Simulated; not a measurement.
# Single-point calculation, with input and output: AlH₂SO

AlH₂SO, multiplicity 2, SMILES [O][AlH][SH], computed with UKS wB97M-V/def2-TZVPP.

The geometry is a randomly displaced structure. Figures and captions count atoms from 1; the log counts them from 0 in places.

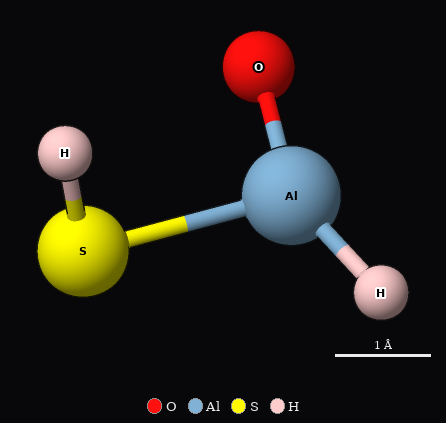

**Figure 1.** The input geometry (ball-and-stick view, seen at a tilt). Sticks mark near contacts. Bond lengths as drawn: Al–H 1.51 Å, Al–O 1.61 Å, Al–S 2.30 Å and H–S 1.32 Å.

### Summary

- outcome: converged
- total energy: −19511.0743 eV
- ⟨S²⟩: 0.759
- SCF solution under orbital rotations: stable
- largest force (length of the vector): 3.261 eV/Å
- dipole moment: 2.42 D
- hardware: 4 CPU threads, shared host
- wall time: 2.3 min (CPU time 1.8 min)
- peak memory: 0.6 GiB

### Input
```yaml
crystal:
  periodic: [false, false, false]
  atoms:
    - {symbol: O, position_ang: [-0.666400, -0.958900, 1.295600]}
    - {symbol: Al, position_ang: [-0.747600, -0.339700, -0.188200]}
    - {symbol: S, position_ang: [1.487600, 0.168700, -0.306500]}
    - {symbol: H, position_ang: [-1.471600, 0.032300, -1.456900]}
    - {symbol: H, position_ang: [1.365400, 1.085100, 0.636000]}
basis:
  gaussian: {orbitals: def2-TZVPP}
magnetization: {spin_polarized: true, initial_magnetization: 1}
hamiltonian: {xc: {name: wB97M-V}}
output: {forces: true}
```

Command:
```bash
dft run in.yaml --threads 4 --pin off --events-out ev --progress --plain --max-ram 5222MiB
```

### Output
```
Functional definition: wB97M-V
  name "wB97M-V"
  cite "Mardirossian & Head-Gordon, J. Chem. Phys. 144, 214110 (2016) doi:10.1063/1.4952647"
  cite "Becke, J. Chem. Phys. 107, 8554 (1997) doi:10.1063/1.475007"
  cite "Vydrov & Van Voorhis, J. Chem. Phys. 133, 244103 (2010) doi:10.1063/1.3521275"
  # Of w^i u^j: cxij and so on, Table III.
  parameter omega = 0.3/bohr
  parameter cx = 0.15
  parameter cx01 = 1.007
  parameter cx10 = 0.259
  parameter css00 = 0.443
  parameter css04 = -1.437
  parameter css10 = -4.535
  parameter css20 = -3.390
  parameter css43 = 4.278
  parameter cos00 = 1.000
  parameter cos10 = 1.358
  parameter cos20 = 2.924
  parameter cos21 = -8.812
  parameter cos60 = -1.390
  parameter cos61 = 9.142
  parameter b = 6.0
  parameter c = 0.01
  gx(w, u) = 1 - cx + cx01*u + cx10*w
  gss(w, u) = css00 + css04*u^4 + css10*w + css20*w^2 + css43*w^4*u^3
  gos(w, u) = cos00 + cos10*w + (cos20 + cos21*u)*w^2 + (cos60 + cos61*u)*w^6
  exchange = spin_sum(e_x_unif_sr(omega)*gx(b97_w, b97_u_x)) + cx*exact_x_sr(omega) + exact_x_lr(omega)
  correlation = spin_sum(e_c_pw_mod_same_spin*gss(b97_w, b97_u_same))
      + integral(e_c_pw_mod_opposite_spin*gos(b97_w_opposite, b97_u_opposite)) + vv10(b, c)
832 factors; their error is unknown
176 factors; integrals over basis functions are off by at most 1.3e-5 eV
mean field evaluation 1: about -19500.0018 eV, gradient 5.0e1 eV
mean field evaluation 2: about -19418.8068 eV, gradient 1.3e2 eV
mean field evaluation 4: about -19510.3515 eV, gradient 5.6e0 eV
mean field evaluation 8: about -19511.0389 eV, gradient 5.4e-1 eV
mean field evaluation 16: about -19511.0737 eV, gradient 1.2e-1 eV
mean field evaluation 32: about -19511.0743 eV, gradient 2.0e-4 eV
mean field -19511.07430092 eV, -717.0187554778 hartree, gradient 4.4e-5 eV, S^2 0.758948; 4 other end points of the search recorded, 0 dependent functions left out
the calculation of the forces begins
reference -19511.07434513 eV, -717.0187571022 hartree; 20, 19 occupied and 123, 124 virtual orbitals, 832 factors
Total energy: -19511.07434513 eV, -717.0187571022 hartree
Atom 0 at    -0.666400    -0.958900     1.295600 Å, force    -0.183273    -1.127675     2.621873 eV/Å
Atom 1 at    -0.747600    -0.339700    -0.188200 Å, force     1.721002     1.386858    -2.398116 eV/Å
Atom 2 at     1.487600     0.168700    -0.306500 Å, force    -0.591801    -0.559243    -0.249313 eV/Å
Atom 3 at    -1.471600     0.032300    -1.456900 Å, force    -0.928111    -0.052705    -0.441049 eV/Å
Atom 4 at     1.365400     1.085100     0.636000 Å, force    -0.017817     0.352765     0.466605 eV/Å
Dipole moment:    -0.392000     0.186834    -0.254825 e Å
```

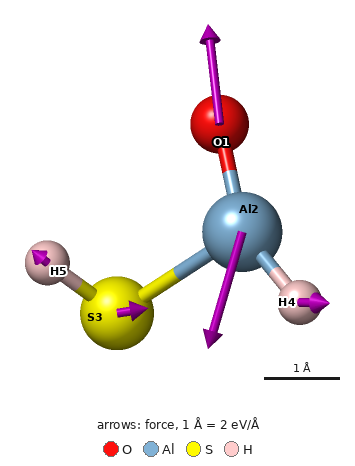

**Figure 2.** Forces on the atoms as pink arrows (ball-and-stick view, seen at a tilt; atoms are numbered from 1 in the order of the input). The largest act on Al2 (3.26 eV/Å); O1 (2.86 eV/Å); H4 (1.03 eV/Å). The geometry is not a stationary point of this energy.
